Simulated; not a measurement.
CH$_{8}$B$_{2}$InN: molecular dynamics

System: CH$_{8}$B$_{2}$InN, SMILES CB[BH][InH][NH2].
Method: UKS r2SCAN-d3bjatm/def2-SVP.

The geometry comes from this level: PBE0-D4/def2-TZVP. Figures and captions count atoms from 1; the log counts them from 0 in places.

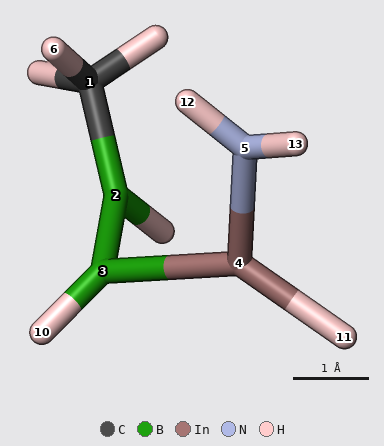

Figure 1. The starting structure (stick view, seen at a tilt; atoms are numbered from 1 in the order of the input). Sticks mark near contacts.

**Input**
```yaml
crystal:
  periodic: [false, false, false]
  atoms:
    - {symbol: C, position_ang: [-0.393811, 0.042159, 2.160762]}
    - {symbol: B, position_ang: [0.399256, -0.925581, 1.214798]}
    - {symbol: B, position_ang: [1.404120, -0.607652, 0.010293]}
    - {symbol: In, position_ang: [0.201136, -0.383433, -1.900099]}
    - {symbol: N, position_ang: [-0.722518, 1.391664, -2.168108]}
    - {symbol: H, position_ang: [-0.214877, 1.106799, 2.006949]}
    - {symbol: H, position_ang: [-0.117378, -0.204520, 3.193984]}
    - {symbol: H, position_ang: [-1.470998, -0.146036, 2.101258]}
    - {symbol: H, position_ang: [0.149628, -2.109362, 1.310259]}
    - {symbol: H, position_ang: [2.589984, -0.538343, -0.112361]}
    - {symbol: H, position_ang: [-0.133005, -1.486401, -3.180056]}
    - {symbol: H, position_ang: [-0.557732, 2.199558, -1.590484]}
    - {symbol: H, position_ang: [-1.133815, 1.661139, -3.047193]}
basis:
  gaussian: {orbitals: def2-SVP}
magnetization: {spin_polarized: true, initial_magnetization: 0}
hamiltonian: {xc: {name: r2SCAN}, dispersion: d3bjatm}
md: {timestep: 1 fs, n_steps: 20, ensemble: nve, temperature: 1000, initial_velocities: maxwell_boltzmann, seed: 111}
```

Hardware: 4 threads of AMD EPYC, 15 GiB of memory available, shared host.

Command:
```bash
dft run in.yaml --threads 4 --pin off --events-out ev --progress --plain --max-ram 10444MiB
```

**Output**
```
Functional definition: r2SCAN
  name "r2SCAN"
  cite "Furness, Kaplan, Ning, Perdew & Sun, J. Phys. Chem. Lett. 11, 8208 (2020) doi:10.1021/acs.jpclett.0c02405"
  cite "Furness, Kaplan, Ning, Perdew & Sun, J. Phys. Chem. Lett. 11, 9248 (2020) doi:10.1021/acs.jpclett.0c03077"
  parent r2scan
  parameter k0 = 0.174
  parameter k1 = 0.065
  parameter a1 = 4.9479
  exchange = r2scan_x(k0 = k0, k1 = k1, a1 = a1)
  correlation = r2scan_c
1418 factors; their error is unknown
mean field evaluation 1: about -9164.0160 eV, gradient 5.5e1 eV
mean field evaluation 2: about -9105.5142 eV, gradient 1.0e2 eV
mean field evaluation 4: about -9178.2134 eV, gradient 7.8e0 eV
mean field evaluation 8: about -9178.5912 eV, gradient 2.0e-1 eV
mean field evaluation 16: about -9178.5497 eV, gradient 2.5e-4 eV
mean field -9178.54968481 eV, -337.3054794723 hartree, gradient 6.6e-5 eV, S^2 0.000000; 0 other end points of the search recorded, 0 dependent functions left out
the calculation of the forces begins
reference -9178.54970491 eV, -337.3054802111 hartree; 26, 26 occupied and 96, 96 virtual orbitals, 1418 factors
md step     0: t =     0.00 fs  T =  1000.0 K  F+E_penalty+E_count = -9178.62236406 eV  E_kin = 1.421860 eV  conserved = -9177.20050407 eV  (35 SCF iters)
these checks for a lower state are left out or cut short: starts, cluster_reference, orbital_swaps, neighbouring_geometries, increment
1418 factors; their error is unknown
mean field -9178.44717112 eV, -337.3017121637 hartree, gradient 1.7e-5 eV, S^2 0.000000; 0 other end points of the search recorded, 0 dependent functions left out
[... from here on the field's lines of each further geometry are left out, up to the last ...]
md step     1: t =     1.00 fs  T =   935.2 K  F+E_penalty+E_count = -9178.51967293 eV  E_kin = 1.329741 eV  conserved = -9177.18993194 eV  (35 SCF iters, 3 dispersion substeps)
md step     2: t =     2.00 fs  T =   789.6 K  F+E_penalty+E_count = -9178.29900851 eV  E_kin = 1.122671 eV  conserved = -9177.17633719 eV  (35 SCF iters, 3 dispersion substeps)
md step     3: t =     3.00 fs  T =   690.2 K  F+E_penalty+E_count = -9178.15646347 eV  E_kin = 0.981322 eV  conserved = -9177.17514118 eV  (36 SCF iters, 3 dispersion substeps)
md step     4: t =     4.00 fs  T =   659.3 K  F+E_penalty+E_count = -9178.11867637 eV  E_kin = 0.937371 eV  conserved = -9177.18130577 eV  (38 SCF iters, 3 dispersion substeps)
md step     5: t =     5.00 fs  T =   640.1 K  F+E_penalty+E_count = -9178.09557680 eV  E_kin = 0.910102 eV  conserved = -9177.18547431 eV  (37 SCF iters, 3 dispersion substeps)
md step     6: t =     6.00 fs  T =   583.9 K  F+E_penalty+E_count = -9178.01705445 eV  E_kin = 0.830165 eV  conserved = -9177.18688988 eV  (36 SCF iters, 3 dispersion substeps)
md step     7: t =     7.00 fs  T =   480.0 K  F+E_penalty+E_count = -9177.86650407 eV  E_kin = 0.682504 eV  conserved = -9177.18400054 eV  (36 SCF iters, 3 dispersion substeps)
md step     8: t =     8.00 fs  T =   376.3 K  F+E_penalty+E_count = -9177.70867465 eV  E_kin = 0.535050 eV  conserved = -9177.17362430 eV  (36 SCF iters, 3 dispersion substeps)
md step     9: t =     9.00 fs  T =   370.1 K  F+E_penalty+E_count = -9177.69860212 eV  E_kin = 0.526285 eV  conserved = -9177.17231729 eV  (36 SCF iters, 3 dispersion substeps)
md step    10: t =    10.00 fs  T =   460.0 K  F+E_penalty+E_count = -9177.84274568 eV  E_kin = 0.654010 eV  conserved = -9177.18873561 eV  (36 SCF iters, 3 dispersion substeps)
md step    11: t =    11.00 fs  T =   508.3 K  F+E_penalty+E_count = -9177.91596785 eV  E_kin = 0.722783 eV  conserved = -9177.19318486 eV  (35 SCF iters, 3 dispersion substeps)
md step    12: t =    12.00 fs  T =   463.1 K  F+E_penalty+E_count = -9177.84072294 eV  E_kin = 0.658491 eV  conserved = -9177.18223209 eV  (37 SCF iters, 3 dispersion substeps)
md step    13: t =    13.00 fs  T =   416.2 K  F+E_penalty+E_count = -9177.76518513 eV  E_kin = 0.591735 eV  conserved = -9177.17344978 eV  (38 SCF iters, 3 dispersion substeps)
md step    14: t =    14.00 fs  T =   447.7 K  F+E_penalty+E_count = -9177.81422352 eV  E_kin = 0.636570 eV  conserved = -9177.17765344 eV  (37 SCF iters, 3 dispersion substeps)
md step    15: t =    15.00 fs  T =   528.0 K  F+E_penalty+E_count = -9177.93515915 eV  E_kin = 0.750759 eV  conserved = -9177.18440022 eV  (37 SCF iters, 3 dispersion substeps)
md step    16: t =    16.00 fs  T =   593.0 K  F+E_penalty+E_count = -9178.02888528 eV  E_kin = 0.843117 eV  conserved = -9177.18576787 eV  (37 SCF iters, 3 dispersion substeps)
md step    17: t =    17.00 fs  T =   616.8 K  F+E_penalty+E_count = -9178.06446031 eV  E_kin = 0.877053 eV  conserved = -9177.18740716 eV  (35 SCF iters, 3 dispersion substeps)
md step    18: t =    18.00 fs  T =   590.3 K  F+E_penalty+E_count = -9178.02566202 eV  E_kin = 0.839394 eV  conserved = -9177.18626810 eV  (38 SCF iters, 3 dispersion substeps)
md step    19: t =    19.00 fs  T =   549.2 K  F+E_penalty+E_count = -9177.95578986 eV  E_kin = 0.780824 eV  conserved = -9177.17496561 eV  (37 SCF iters, 3 dispersion substeps)
the calculation of the forces begins
reference -9177.93896496 eV, -337.2830359317 hartree; 26, 26 occupied and 96, 96 virtual orbitals, 1418 factors
1418 factors; their error is unknown
mean field evaluation 192: about -9177.9389 eV, gradient 4.3e-2 eV
mean field -9177.93894488 eV, -337.2830351938 hartree, gradient 2.3e-5 eV, S^2 0.000000; 1 other end points of the search recorded, 0 dependent functions left out
the calculation of the forces begins
reference -9177.93896496 eV, -337.2830359317 hartree; 26, 26 occupied and 96, 96 virtual orbitals, 1418 factors
md step    20: t =    20.00 fs  T =   586.7 K  F+E_penalty+E_count = -9178.01082975 eV  E_kin = 0.834171 eV  conserved = -9177.17665865 eV  (37 SCF iters, 3 dispersion substeps)
```

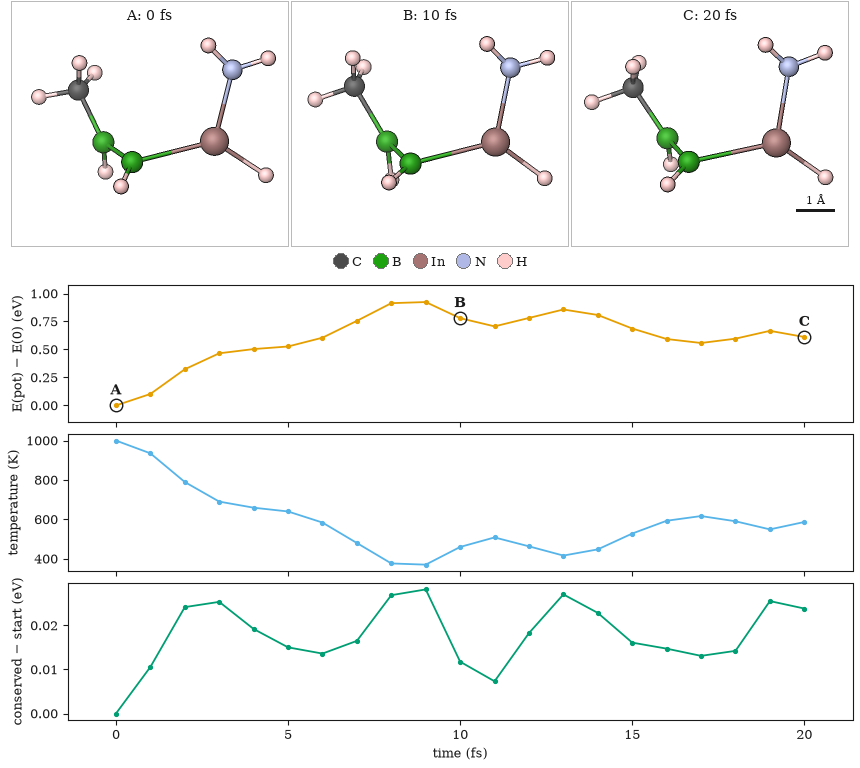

Figure 2. Frames of the molecular dynamics (ball-and-stick, seen at a tilt) above the curves, on which the letters mark them. The trajectory kept here has 21 frames over 20 fs. The temperature starts at 1000 K, ranges from 370 to 1000 K and averages 524 K over the second half. The potential energy ends 0.612 eV above its first value. The conserved quantity stays within 0.028 eV. After an unweighted best fit of the last frame on the first, the root-mean-square displacement is 0.21 Å, and H10 has moved furthest (0.35 Å).

```
Total energy: -9178.01084983 eV, -337.2856776520 hartree
Atom 0 at    -0.392677     0.097454     2.320963 Å, force     6.005510     0.515691    -0.854490 eV/Å
Atom 1 at     0.244712    -0.888135     1.165280 Å, force    -1.230288    -0.827472     2.053354 eV/Å
Atom 2 at     1.418980    -0.604801     0.110466 Å, force    -0.113558     0.156892    -0.578990 eV/Å
Atom 3 at     0.226478    -0.396194    -1.951818 Å, force     0.113530     0.407279     0.734530 eV/Å
Atom 4 at    -0.836449     1.388974    -2.011938 Å, force    -0.235505     0.119043    -1.103732 eV/Å
Atom 5 at     0.018448     1.127280     2.118872 Å, force    -0.646286    -0.413401     0.161706 eV/Å
Atom 6 at     0.213505    -0.157131     3.285709 Å, force    -1.049709    -0.081847    -1.318479 eV/Å
Atom 7 at    -1.384047     0.165698     2.524975 Å, force    -3.563812    -0.178022     0.654874 eV/Å
Atom 8 at    -0.187708    -2.090154     1.291786 Å, force     0.449488     0.923007    -0.460076 eV/Å
Atom 9 at     2.625461    -0.524194     0.261105 Å, force    -0.266647    -0.105247    -0.312317 eV/Å
Atom 10 at    -0.200570    -1.601022    -3.127022 Å, force     0.037068     0.158911     0.017768 eV/Å
Atom 11 at    -0.541375     2.219202    -1.500322 Å, force     0.128227    -0.140958     0.175471 eV/Å
Atom 12 at    -1.250938     1.743119    -2.903870 Å, force     0.371982    -0.533876     0.830380 eV/Å
Dipole moment:     0.142539     0.267717    -0.072348 e Å
```

**Trajectory as extended XYZ (Å, eV, eV/Å), 8 of the 21 frames kept, from step=0 to step=20**
```
13
Properties=species:S:1:pos:R:3:forces:R:3 step=0 time_fs=0.0 energy=-9178.62236 temperature=1000.0
C    -0.3938    0.0422    2.1608    0.0741  -0.0649  -0.0927
B     0.3993   -0.9256    1.2148   -0.0818   0.1308   0.0423
B     1.4041   -0.6077    0.0103   -0.0555   0.0143  -0.1248
In    0.2011   -0.3834   -1.9001    0.1483  -0.2163   0.0895
N    -0.7225    1.3917   -2.1681   -0.0118  -0.2278   0.0793
H    -0.2149    1.1068    2.0069    0.0506   0.3041  -0.0361
H    -0.1174   -0.2045    3.1940    0.0639  -0.0707   0.2589
H    -1.4710   -0.1460    2.1013   -0.2887  -0.0627  -0.0055
H     0.1496   -2.1094    1.3103   -0.0490  -0.2696   0.0318
H     2.5900   -0.5383   -0.1124    0.3099   0.0182  -0.0562
H    -0.1330   -1.4864   -3.1801   -0.0300  -0.0421  -0.0596
H    -0.5577    2.1996   -1.5905    0.0442   0.3449   0.2169
H    -1.1338    1.6611   -3.0472   -0.1743   0.1418  -0.3437
13
Properties=species:S:1:pos:R:3:forces:R:3 step=3 time_fs=3.0 energy=-9178.15646 temperature=690.2
C    -0.3789    0.0918    2.2039   -3.4216  -2.4177  -2.2342
B     0.3548   -0.9518    1.1991    0.4711   0.8239   0.0318
B     1.4222   -0.6147    0.0168    0.1701   0.2366   0.2189
In    0.2043   -0.3853   -1.9084    0.1737  -0.3918  -0.1478
N    -0.7405    1.3987   -2.1413   -0.4319   0.0600  -1.0332
H    -0.2465    1.1457    2.0749    0.3493   0.8809  -0.1883
H    -0.1290   -0.2409    3.1681    0.6622  -0.3530   2.0205
H    -1.5848   -0.1330    2.2028    2.6241   0.5842  -0.1334
H     0.2570   -2.1913    1.1993   -0.4265   0.4049   0.3735
H     2.6493   -0.4951    0.0071   -0.5613  -0.1389  -0.1416
H    -0.1348   -1.5541   -3.1951    0.0353   0.3354   0.2928
H    -0.5498    2.2057   -1.5425   -0.1863  -0.1002  -0.4678
H    -1.1544    1.6270   -3.0796    0.5419   0.0757   1.4088
13
Properties=species:S:1:pos:R:3:forces:R:3 step=6 time_fs=6.0 energy=-9178.01705 temperature=583.9
C    -0.3856    0.1253    2.2343   -0.7591  -2.2398   0.3695
B     0.3142   -0.9715    1.1836    1.2039   1.2363   0.0789
B     1.4411   -0.6200    0.0251   -0.3437   0.3549   0.5551
In    0.2076   -0.3875   -1.9167    0.2215  -0.3014  -0.0828
N    -0.7605    1.4053   -2.1194    0.5610  -0.9109   0.9102
H    -0.2503    1.2398    2.1293    0.3225  -1.0985  -0.0054
H    -0.0939   -0.2928    3.2741    0.0103   0.9286  -1.2023
H    -1.4993   -0.0750    2.2932    0.6737   0.2886  -0.2314
H     0.3277   -2.2404    1.1196   -0.7481   0.8101   0.5727
H     2.6659   -0.4633    0.1139   -0.6337  -0.2308  -0.2839
H    -0.1340   -1.5945   -3.1869    0.0350   0.4596   0.3583
H    -0.5558    2.2079   -1.5287   -0.1289   0.0458  -0.3477
H    -1.1404    1.6039   -3.0185   -0.4143   0.6575  -0.6911
13
Properties=species:S:1:pos:R:3:forces:R:3 step=9 time_fs=9.0 energy=-9177.69860 temperature=370.1
C    -0.3952    0.1430    2.2653    4.0014  -1.7059   0.0192
B     0.2831   -0.9811    1.1689    1.5277   1.9411   0.2684
B     1.4569   -0.6224    0.0377   -1.5632   0.3547   0.6115
In    0.2111   -0.3898   -1.9251    0.3426   0.0211   0.2718
N    -0.7777    1.4066   -2.0934    0.2259  -1.2839   0.0168
H    -0.2257    1.2543    2.1807    0.3834  -1.0885  -0.1692
H    -0.0531   -0.2750    3.2995   -0.0204   0.8734  -1.4180
H    -1.3918    0.0016    2.3681   -4.0432  -0.4880   0.1230
H     0.3352   -2.2256    1.0882   -0.8936   0.3612   0.6042
H     2.6345   -0.4504    0.1972    0.2145  -0.1674  -0.3016
H    -0.1306   -1.5974   -3.1498   -0.0408   0.2781   0.1213
H    -0.5712    2.2176   -1.5411    0.1230   0.5130   0.2151
H    -1.1535    1.6314   -2.9983   -0.2573   0.3913  -0.3624
13
Properties=species:S:1:pos:R:3:forces:R:3 step=11 time_fs=11.0 energy=-9177.91597 temperature=508.3
C    -0.3890    0.1476    2.2863   -0.2205  -2.5764  -1.2810
B     0.2690   -0.9792    1.1602    1.4254   2.4261   0.5135
B     1.4611   -0.6225    0.0488   -2.0343   0.3658   0.4799
In    0.2135   -0.3914   -1.9306    0.4569   0.3266   0.6075
N    -0.7881    1.4032   -2.0752   -0.3615  -0.1082  -1.2412
H    -0.1912    1.2116    2.2078    0.4692   0.2958  -0.4429
H    -0.0265   -0.2211    3.2500    0.4410  -0.0410   0.3449
H    -1.4737    0.0351    2.4200   -0.2664  -0.0483  -0.2196
H     0.2982   -2.1956    1.0960   -0.8815  -0.2088   0.5439
H     2.6182   -0.4502    0.2382    0.6161  -0.1207  -0.2750
H    -0.1299   -1.5849   -3.1179   -0.1215   0.0197  -0.1550
H    -0.5773    2.2449   -1.5428    0.0744  -0.1072  -0.0110
H    -1.1780    1.6712   -3.0102    0.4028  -0.2235   1.1361
13
Properties=species:S:1:pos:R:3:forces:R:3 step=14 time_fs=14.0 energy=-9177.81422 temperature=447.7
C    -0.3834    0.1395    2.3085   -2.9832  -1.8689  -2.3229
B     0.2570   -0.9603    1.1510    0.8783   2.0528   1.1112
B     1.4544   -0.6200    0.0685   -1.2794   0.4564   0.2477
In    0.2175   -0.3936   -1.9384    0.5220   0.7605   1.0347
N    -0.8052    1.3980   -2.0536    0.0343   0.5647  -0.3203
H    -0.1077    1.1773    2.2144    0.1290   0.7155  -0.6099
H     0.0522   -0.1548    3.2242    0.6643  -0.8563   1.6353
H    -1.5900    0.0821    2.4801    2.7617   0.0468  -0.4608
H     0.1805   -2.1675    1.1452   -0.7170  -0.2818   0.3317
H     2.6327   -0.4593    0.2792    0.0600  -0.1795  -0.3725
H    -0.1384   -1.5681   -3.0843   -0.2081  -0.3212  -0.4924
H    -0.5817    2.2704   -1.5476    0.0812  -0.7433  -0.0261
H    -1.1887    1.7134   -2.9540    0.0568  -0.3458   0.2442
13
Properties=species:S:1:pos:R:3:forces:R:3 step=17 time_fs=17.0 energy=-9178.06446 temperature=616.8
C    -0.3951    0.1186    2.3163    1.8005   0.1193  -0.1304
B     0.2517   -0.9258    1.1509   -0.2130   0.3388   1.8522
B     1.4377   -0.6140    0.0901   -0.1569   0.4089  -0.1391
In    0.2219   -0.3952   -1.9455    0.3637   0.7721   1.0340
N    -0.8220    1.3952   -2.0338    0.5124  -0.7816   0.6061
H    -0.0172    1.1881    2.1732   -0.7095  -1.0278  -0.1384
H     0.1711   -0.1498    3.3033   -1.0293  -0.0750  -1.3847
H    -1.4974    0.1311    2.5035    0.6289  -0.2040  -0.0987
H     0.0037   -2.1557    1.2215   -0.1774   0.6893  -0.0721
H     2.6519   -0.4835    0.2883   -0.6119  -0.2008  -0.4375
H    -0.1637   -1.5758   -3.0900   -0.1424  -0.2264  -0.3864
H    -0.5764    2.2437   -1.5487    0.3985   0.1400   0.6874
H    -1.1991    1.7311   -2.8862   -0.6635   0.0470  -1.3925
13
Properties=species:S:1:pos:R:3:forces:R:3 step=20 time_fs=20.0 energy=-9178.01083 temperature=586.7
C    -0.3927    0.0975    2.3210    6.0055   0.5157  -0.8545
B     0.2447   -0.8881    1.1653   -1.2303  -0.8275   2.0534
B     1.4190   -0.6048    0.1105   -0.1136   0.1569  -0.5790
In    0.2265   -0.3962   -1.9518    0.1135   0.4073   0.7345
N    -0.8364    1.3890   -2.0119   -0.2355   0.1190  -1.1037
H     0.0184    1.1273    2.1189   -0.6463  -0.4134   0.1617
H     0.2135   -0.1571    3.2857   -1.0497  -0.0818  -1.3185
H    -1.3840    0.1657    2.5250   -3.5638  -0.1780   0.6549
H    -0.1877   -2.0902    1.2918    0.4495   0.9230  -0.4601
H     2.6255   -0.5242    0.2611   -0.2666  -0.1052  -0.3123
H    -0.2006   -1.6010   -3.1270    0.0371   0.1589   0.0178
H    -0.5414    2.2192   -1.5003    0.1282  -0.1410   0.1755
H    -1.2509    1.7431   -2.9039    0.3720  -0.5339   0.8304
```

**Key numbers**

```json
{"quantity": "outcome", "value": "finished"}
{"quantity": "mean temperature over the second half", "value": "524 K"}
{"quantity": "trajectory", "value": "20 steps, 20 fs"}
{"quantity": "ensemble", "value": "nve"}
{"quantity": "temperature in the input", "value": "1000 K"}
{"quantity": "time step", "value": "1 fs"}
{"quantity": "potential energy (last step)", "value": "−9178.0108 eV"}
{"quantity": "mean-field energy (last step)", "value": "−9177.9390 eV"}
{"quantity": "dispersion energy (last step)", "value": "−0.0719 eV"}
{"quantity": "SCF solution under orbital rotations (last step)", "value": "stable"}
{"quantity": "largest force (length of the vector) (last step)", "value": "6.088 eV/Å"}
{"quantity": "dipole moment (last step)", "value": "1.50 D"}
{"quantity": "wall time", "value": "34 s (CPU time 2.2 min)"}
{"quantity": "peak memory", "value": "0.53 GiB"}
```

**Remarks**

So short a trajectory is not equilibrated.
